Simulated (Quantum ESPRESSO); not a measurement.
## Energy-loss spectra of BeSe at finite momentum

What would EELS show for BeSe at finite q? The cell comes from an older database entry, whose edges can differ from later determinations, mostly by under a per cent.

Calculated with Quantum ESPRESSO 7.5; DFT, PBE, plane waves with norm-conserving potentials (PseudoDojo), scalar-relativistic, Liouville-Lanczos linear response at finite momentum transfer.

The database entry behind the starting cell differs from later determinations by our own check (about 1.3 % short), so it need not match the best structure at ambient conditions.

## (1) Starting point

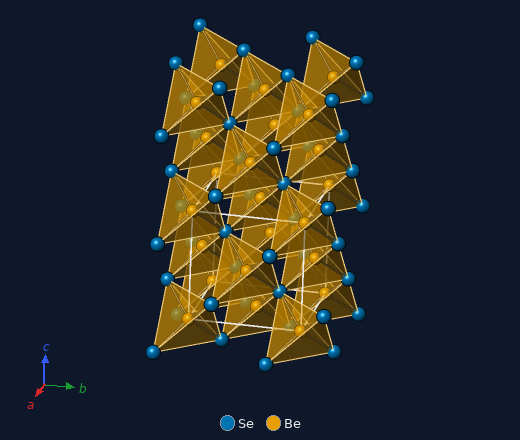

The starting structure, seen slightly off an axis (selenium blue, beryllium orange). 1×1×2 cells are drawn. This picture shows the conventional cell, with its axes. Some periodic images of atoms are drawn too.

## (2) Ground state

The self-consistent density comes first; it also tells whether there is a gap, which decides the occupations and the need for a Drude term.

This step: DFT, PBE, plane waves with norm-conserving potentials (PseudoDojo), scalar-relativistic, ground state (Quantum ESPRESSO 7.5).

scf.in reads:

```
&control
  calculation = 'scf'
  prefix = 'x'
  outdir = './tmp'
  pseudo_dir = './'
  verbosity = 'high'
/
&system
  ibrav = 0
  nat = 2
  ntyp = 2
  ecutwfc = 90
  occupations = 'smearing'
  smearing = 'fd'
  degauss = 0.003675
  nbnd = 14
/
&electrons
  conv_thr = 1e-09
  electron_maxstep = 100
/
ATOMIC_SPECIES
  Se 1.0 Se.upf
  Be 1.0 Be.upf
CELL_PARAMETERS angstrom
  0.000000000000 2.535000000000 2.535000000000
  2.535000000000 0.000000000000 2.535000000000
  2.535000000000 2.535000000000 0.000000000000
ATOMIC_POSITIONS crystal
  Se 0.750000000000 0.750000000000 0.750000000000
  Be 0.000000000000 0.000000000000 0.000000000000
K_POINTS automatic
  8 8 8 0 0 0
```

Started as:

```console
> mpirun -n 4 pw.x -nk 4 -in scf.in
```

The log of the run:

```text
for quantum simulation of materials; please cite

     using ibrav=0 with symmetry is DISCOURAGED, use correct ibrav instead

     G-vector sticks info
     --------------------
     sticks:   dense  smooth     PW     G-vecs:    dense   smooth      PW
     Sum        1147    1147    337                25509    25509    4015

     Using Slab Decomposition

     bravais-lattice index     =            0
     lattice parameter (alat)  =       6.7747  a.u.
[...]
hartree contribution      =      76.34265394 Ry
     xc contribution           =     -53.37338203 Ry
     ewald contribution        =    -140.87702356 Ry

     convergence has been achieved in   7 iterations

     XML data file, charge density, pseudopotentials, collected wavefunctions

                                        0.00s GPU  (     242 calls)

=------------------------------------------------------------------------------=
   JOB DONE.
=------------------------------------------------------------------------------=
[key lines of the parts left out:]
!    total energy              =    -270.49720757 Ry
the Fermi energy is     9.2910 ev
```

Run time: 7.3 s. Hardware: 4 MPI ranks of Arm Neoverse V1, shared host; peak memory 0.07 GiB.

Read-outs, printed or worked out from the files:

| Property | Result |
| --- | --- |
| total energy | -270.5 Ry |
| gap on the k-mesh | 2.536 eV |
| direct gap on the mesh | 4.697 eV |

There is a gap, 2.54 eV on this mesh (points off the mesh can give less).

## (3) Ground state with the final occupations

With the gap or the metal settled, the ground state is repeated with the fitting occupations, and the later steps take its density.

Changes to scf.in since step 2:

```diff
@@ -12,6 +12,3 @@
   ecutwfc = 90
-  occupations = 'smearing'
-  smearing = 'fd'
-  degauss = 0.003675
-  nbnd = 14
+  occupations = 'fixed'
 /
```

Started as:

```console
> mpirun -n 4 pw.x -nk 4 -in scf.in
```

The log of the run:

```text
[banner, memory and clock lines left out]

     using ibrav=0 with symmetry is DISCOURAGED, use correct ibrav instead

     G-vector sticks info

     bravais-lattice index     =            0
     lattice parameter (alat)  =       6.7747  a.u.
     unit-cell volume          =     219.8672 (a.u.)^3
     number of atoms/cell      =            2
     number of atomic types    =            2
     number of electrons       =        20.00
     number of Kohn-Sham states=           10
[...]
!    total energy              =    -270.49720757 Ry
     estimated scf accuracy    <          1.5E-11 Ry

     The total energy is the sum of the following terms:
     one-electron contribution =    -152.58948791 Ry
     hartree contribution      =      76.34269002 Ry
     xc contribution           =     -53.37338613 Ry
     ewald contribution        =    -140.87702356 Ry

     convergence has been achieved in   9 iterations

     XML data file, charge density, pseudopotentials, collected wavefunctions

                                        0.00s GPU  (     329 calls)
```

Run time: 6.5 s. Hardware: 4 MPI ranks; peak memory 0.07 GiB.

## (4) Loss function, TDDFT

The inverse dielectric function at finite momentum is what electrons and inelastic X-rays measure.

This step: DFT, PBE, plane waves with norm-conserving potentials (PseudoDojo), scalar-relativistic, Liouville-Lanczos linear response at finite momentum transfer (Quantum ESPRESSO 7.5).

eels.in reads:

```
&lr_input
  prefix = 'x'
  outdir = './tmp'
  restart = .false.
/
&lr_control
  calculator = 'lanczos'
  itermax = 300
  q1 = 0.17117
  q2 = 0.0
  q3 = 0.0
  approximation = 'TDDFT'
  pseudo_hermitian = .true.
/
```

spectrum.in reads:

```
&lr_input
  prefix = 'x'
  outdir = './tmp'
  eels = .true.
  itermax0 = 300
  itermax = 20000
  extrapolation = 'osc'
  epsil = 0.02205
  units = 1
  start = 0.0
  end = 40
  increment = 0.08
/
```

Started as:

```console
> mpirun -n 4 turbo_eels.x -nk 4 -in eels.in
> turbo_spectrum.x -in spectrum.in
```

The log of the run:

```text
[banner, memory and clock lines left out]

     IMPORTANT: XC functional enforced from input :
     Exchange-correlation= PBE
                           (   1   4   3   4   0   0   0)
     Any further DFT definition will be discarded

     G-vector sticks info

     I. Timrov, N. Vast, R. Gebauer, and S. Baroni,
     Electron energy loss and inelastic x-ray scattering cross sections
     from time-dependent density-functional perturbation theory
     Phys. Rev. B 88, 064301 (2013); ibid. 91, 139901 (2015).

     I. Timrov, N. Vast, R. Gebauer, and S. Baroni,
     to time-dependent density-functional perturbation theory
     Comp. Phys. Commun. 196, 460 (2015).

     O. Motornyi, N. Vast, I. Timrov, O. Baseggio, S. Baroni, and A. Dal Corso
     Electron energy loss spectroscopy of bulk gold with ultrasoft
     pseudopotentials and the Liouville-Lanczos method
     Phys. Rev. B  102, 035156 (2020).

     Using the TDDFT approximation

     Transferred momentum: q = (   0.17117   0.00000   0.00000  ) in units 2*pi/a

     G-vector sticks info

     bravais-lattice index     =            0
     lattice parameter (alat)  =       6.7747  a.u.
     unit-cell volume          =     219.8672 (a.u.)^3
     number of atoms/cell      =            2
     number of atomic types    =            2
     number of electrons       =        20.00
     number of Kohn-Sham states=           10
     kinetic-energy cutoff     =      90.0000  Ry
     charge density cutoff     =     360.0000  Ry
     Exchange-correlation= PBE
                           (   1   4   3   4   0   0   0)

     celldm(1)=   6.774727  celldm(2)=   0.000000  celldm(3)=   0.000000
     celldm(4)=   0.000000  celldm(5)=   0.000000  celldm(6)=   0.000000

     crystal axes: (cart. coord. in units of alat)
               a(1) = (   0.000000   0.707107   0.707107 )
               a(2) = (   0.707107   0.000000   0.707107 )
               a(3) = (   0.707107   0.707107   0.000000 )

     reciprocal axes: (cart. coord. in units 2 pi/alat)
               b(1) = ( -0.707107  0.707107  0.707107 )
               b(2) = (  0.707107 -0.707107  0.707107 )
               b(3) = (  0.707107  0.707107 -0.707107 )

     ./Se.upf
     Pseudo is Norm-conserving + core correction, Zval = 16.0
     Generated using ONCVPSP code by D. R. Hamann
     Using radial grid of 1214 points,  6 beta functions with:
                l(1) =   0
                l(2) =   0
                l(3) =   1
                l(4) =   1
                l(5) =   2
                l(6) =   2

     ./Be.upf
     Pseudo is Norm-conserving, Zval =  4.0
     Generated using ONCVPSP code by D. R. Hamann
     Using radial grid of 1358 points,  4 beta functions with:
                l(1) =   0
                l(2) =   0
                l(3) =   1
                l(4) =   1

     atomic species   valence    mass     pseudopotential
     Se               16.00     1.00000     Se( 1.00)
     Be                4.00     1.00000     Be( 1.00)

     24 Sym. Ops. (no inversion) found

   Cartesian axes

     site n.     atom                  positions (alat units)
         1        Se     tau(   1) = (   1.0606602   1.0606602   1.0606602  )
         2        Be     tau(   2) = (   0.0000000   0.0000000   0.0000000  )

     number of k points=   328

     Number of k-points >= 100: set verbosity='high' to print them.

     Dense  grid:    25509 G-vectors     FFT dimensions: (  45,  45,  45)

     The potential is recalculated from file :

     Starting wfcs are   11 atomic wfcs

     Band Structure Calculation
     Davidson diagonalization with overlap

     ethr =  1.00E-11,  avg # of iterations = 12.2

     End of band structure calculation

     Number of k-points >= 100: set verbosity='high' to print the bands.

     highest occupied level (ev):     8.1331

     XML data file, pseudopotentials, collected wavefunctions

     bravais-lattice index     =            0
     lattice parameter (a_0)   =       6.7747  a.u.
     unit-cell volume          =     219.8672 (a.u.)^3
     number of atoms/cell      =            2
     number of atomic types    =            2
     kinetic-energy cut-off    =      90.0000  Ry
     charge density cut-off    =     360.0000  Ry
     Exchange-correlation= PBE
                           (   1   4   3   4   0   0   0)

     celldm(1)=    6.77473  celldm(2)=    0.00000  celldm(3)=    0.00000
     celldm(4)=    0.00000  celldm(5)=    0.00000  celldm(6)=    0.00000

     crystal axes: (cart. coord. in units of a_0)
               a(1) = (  0.0000  0.7071  0.7071 )
               a(2) = (  0.7071  0.0000  0.7071 )
               a(3) = (  0.7071  0.7071  0.0000 )

     reciprocal axes: (cart. coord. in units 2 pi/a_0)
               b(1) = ( -0.7071  0.7071  0.7071 )
               b(2) = (  0.7071 -0.7071  0.7071 )
               b(3) = (  0.7071  0.7071 -0.7071 )

     Atoms inside the unit cell:

   Cartesian axes

     site n.  atom      mass           positions (a_0 units)
        1     Se      1.0000   tau( 1) = (    1.06066    1.06066    1.06066  )
        2     Be      1.0000   tau( 2) = (    0.00000    0.00000    0.00000  )

      4 Sym.Ops. (no q -> -q+G )

                                    s                        frac. trans.

      isym =  1     identity

 cryst.   s( 1) = (     1          0          0      )
                  (     0          1          0      )
                  (     0          0          1      )

 cart.    s( 1) = (  1.0000000 -0.0000000  0.0000000 )
                  ( -0.0000000  1.0000000  0.0000000 )
                  ( -0.0000000  0.0000000  1.0000000 )

 cryst.   s( 2) = (    -1          0          0      )
                  (    -1          0          1      )
                  (    -1          1          0      )

 cart.    s( 2) = (  1.0000000  0.0000000 -0.0000000 )
                  ( -0.0000000 -1.0000000 -0.0000000 )
                  ( -0.0000000 -0.0000000 -1.0000000 )

 cryst.   s( 3) = (    -1          0          0      )
                  (    -1          1          0      )
                  (    -1          0          1      )

 cart.    s( 3) = (  1.0000000 -0.0000000  0.0000000 )
                  ( -0.0000000 -0.0000000 -1.0000000 )
                  ( -0.0000000 -1.0000000 -0.0000000 )

 cryst.   s( 4) = (     1          0          0      )
                  (     0          0          1      )
                  (     0          1          0      )

 cart.    s( 4) = (  1.0000000  0.0000000 -0.0000000 )
                  ( -0.0000000  0.0000000  1.0000000 )
                  ( -0.0000000  1.0000000  0.0000000 )

     G cutoff =  418.5298  (  25509 G-vectors)     FFT grid: ( 45, 45, 45)
     number of k points=   328
                       cart. coord. in units 2pi/a_0
        k(    1) = (   0.0000000   0.0000000   0.0000000), wk =   0.0039062
        k(    2) = (   0.1711700   0.0000000   0.0000000), wk =   0.0000000
        k(    3) = (   0.0883883   0.0883883  -0.0883883), wk =   0.0078125
        k(    4) = (   0.2595583   0.0883883  -0.0883883), wk =   0.0000000
        k(    5) = (   0.1767767   0.1767767  -0.1767767), wk =   0.0078125
        k(    6) = (   0.3479467   0.1767767  -0.1767767), wk =   0.0000000
        k(    7) = (   0.2651650   0.2651650  -0.2651650), wk =   0.0078125
        k(    8) = (   0.4363350   0.2651650  -0.2651650), wk =   0.0000000
        k(    9) = (  -0.3535534  -0.3535534   0.3535534), wk =   0.0078125
        k(   10) = (  -0.1823834  -0.3535534   0.3535534), wk =   0.0000000
        k(   11) = (   0.1767767   0.0000000   0.0000000), wk =   0.0039062
        k(   12) = (   0.3479467   0.0000000   0.0000000), wk =   0.0000000
        k(   13) = (   0.2651650   0.0883883  -0.0883883), wk =   0.0078125
        k(   14) = (   0.4363350   0.0883883  -0.0883883), wk =   0.0000000
        k(   15) = (   0.3535534   0.1767767  -0.1767767), wk =   0.0078125
        k(   16) = (   0.5247234   0.1767767  -0.1767767), wk =   0.0000000
[...]
k(  321) = (   0.1767767  -0.0000000  -0.7071068), wk =   0.0078125
        k(  322) = (   0.3479467  -0.0000000  -0.7071068), wk =   0.0000000
        k(  323) = (  -0.1767767  -0.0000000   0.7071068), wk =   0.0078125
        k(  324) = (  -0.0056067  -0.0000000   0.7071068), wk =   0.0000000
        k(  325) = (  -0.0000000  -0.7071068   0.1767767), wk =   0.0156250
        k(  326) = (   0.1711700  -0.7071068   0.1767767), wk =   0.0000000
        k(  327) = (   0.3535534  -0.0000000  -0.7071068), wk =   0.0078125
        k(  328) = (   0.5247234  -0.0000000  -0.7071068), wk =   0.0000000

     ./Se.upf
     Pseudo is Norm-conserving + core correction, Zval = 16.0
     Generated using ONCVPSP code by D. R. Hamann
     Using radial grid of 1214 points,  6 beta functions with:
                l(1) =   0
                l(2) =   0
                l(3) =   1
                l(4) =   1
                l(5) =   2
                l(6) =   2

     ./Be.upf
     Pseudo is Norm-conserving, Zval =  4.0
     Generated using ONCVPSP code by D. R. Hamann
     Using radial grid of 1358 points,  4 beta functions with:
                l(1) =   0
                l(2) =   0
                l(3) =   1
                l(4) =   1

     LANCZOS LINEAR-RESPONSE SPECTRUM CALCULATION

     Using the pseudo-Hermitian Lanczos algorithm

     Number of Lanczos iterations =    300

     Lanczos iteration:      1
     alpha(00000001)=  0.000000
     beta (00000001)=  0.759205
     gamma(00000001)=  0.759205
     z1=       1  0.000000000000000E+00  0.000000000000000E+00

     Lanczos iteration:      2
     alpha(00000002)=  0.000000
     beta (00000002)= 23.337638
     gamma(00000002)= 23.337638
     z1=       1  0.325313732615955E-01  0.830279497699528E-18

     Lanczos iteration:      3
     alpha(00000003)=  0.000000
     beta (00000003)= 27.765561
     gamma(00000003)= 27.765561
     z1=       1  0.000000000000000E+00  0.000000000000000E+00

     Lanczos iteration:      4
     alpha(00000004)=  0.000000
     beta (00000004)= 35.444476
     gamma(00000004)= 35.444476
     z1=       1 -0.254835710421843E-01 -0.812790105114328E-15

     Lanczos iteration:      5
     alpha(00000005)=  0.000000
     beta (00000005)= 41.971571
     gamma(00000005)= 41.971571
     z1=       1  0.000000000000000E+00  0.000000000000000E+00

     Lanczos iteration:      6
     alpha(00000006)=  0.000000
     beta (00000006)= 52.669957
     gamma(00000006)= 52.669957
     z1=       1  0.203073170098693E-01  0.102928984873254E-14

     Lanczos iteration:      7
     alpha(00000007)=  0.000000
     beta (00000007)= 52.696635
     gamma(00000007)= 52.696635
     z1=       1  0.000000000000000E+00  0.000000000000000E+00

     Lanczos iteration:      8
     alpha(00000008)=  0.000000
     beta (00000008)= 42.758297
     gamma(00000008)= 42.758297
     z1=       1 -0.250273592581215E-01 -0.155845901992612E-14

     Lanczos iteration:      9
     alpha(00000009)=  0.000000
     beta (00000009)= 40.859122
     gamma(00000009)= 40.859122
     z1=       1  0.000000000000000E+00  0.000000000000000E+00

     Lanczos iteration:     10
     alpha(00000010)=  0.000000
     beta (00000010)= 44.655140
     gamma(00000010)= 44.655140
     z1=       1  0.228998478108014E-01  0.134372903750028E-14

[... 280 further cycles ...]
     Lanczos iteration:    291
     alpha(00000291)=  0.000000
     beta (00000291)= 47.985590
     gamma(00000291)= 47.985590
     z1=       1  0.000000000000000E+00  0.000000000000000E+00

     Lanczos iteration:    292
     alpha(00000292)=  0.000000
     beta (00000292)= 49.094005
     gamma(00000292)= 49.094005
     z1=       1 -0.369311816128776E-02 -0.184921808412747E-13

     Lanczos iteration:    293
     alpha(00000293)=  0.000000
     beta (00000293)= 47.976787
     gamma(00000293)= 47.976787
     z1=       1  0.000000000000000E+00  0.000000000000000E+00

     Lanczos iteration:    294
     alpha(00000294)=  0.000000
     beta (00000294)= 48.528868
     gamma(00000294)= 48.528868
     z1=       1  0.365110393902910E-02  0.188403386994088E-13

     Lanczos iteration:    295
     alpha(00000295)=  0.000000
     beta (00000295)= 48.075725
     gamma(00000295)= 48.075725
     z1=       1  0.000000000000000E+00  0.000000000000000E+00

     Lanczos iteration:    296
     alpha(00000296)=  0.000000
     beta (00000296)= 48.428043
     gamma(00000296)= 48.428043
     z1=       1 -0.362454178906935E-02 -0.191980369013860E-13

     Lanczos iteration:    297
     alpha(00000297)=  0.000000
     beta (00000297)= 48.051715
     gamma(00000297)= 48.051715
     z1=       1  0.000000000000000E+00  0.000000000000000E+00

     Lanczos iteration:    298
     alpha(00000298)=  0.000000
     beta (00000298)= 48.842451
     gamma(00000298)= 48.842451
     z1=       1  0.356586214619647E-02  0.193465963159391E-13

     Lanczos iteration:    299
     alpha(00000299)=  0.000000
     beta (00000299)= 47.914366
     gamma(00000299)= 47.914366
     z1=       1  0.000000000000000E+00  0.000000000000000E+00

     Lanczos iteration:    300
     alpha(00000300)=  0.000000
     beta (00000300)= 48.404909
     gamma(00000300)= 48.404909
     z1=       1 -0.352972510837673E-02 -0.196449971294108E-13
     End of Lanczos iterations

     Finished linear response calculation...

                                        0.00s GPU  (     150 calls)
                                        0.00s GPU  (    6150 calls)

     US routines

     EELS routines
                                        0.00s GPU  (     150 calls)
```

It took 8 min on 4 MPI ranks; peak memory 0.29 GiB; 32 min of CPU time.

This step gave:

- f-sum rule violated by: 66.8 %
- centre of weight of the strongest loss peak in the window: 19.70 eV

(Continued in part 2 of 2.)

[Machine, clock, banner and «Message from routine» lines are left out of the logs.]

[Logs are printed without paths, hosts, clocks, repeated set-up lines and the standing remarks that a program may print on its own settings, such as how far it seeks lower states.]

[Hosts, paths, dates, database ids (printed as entryN), source tags and the programs' standing remarks are cut or masked in the printed files.]
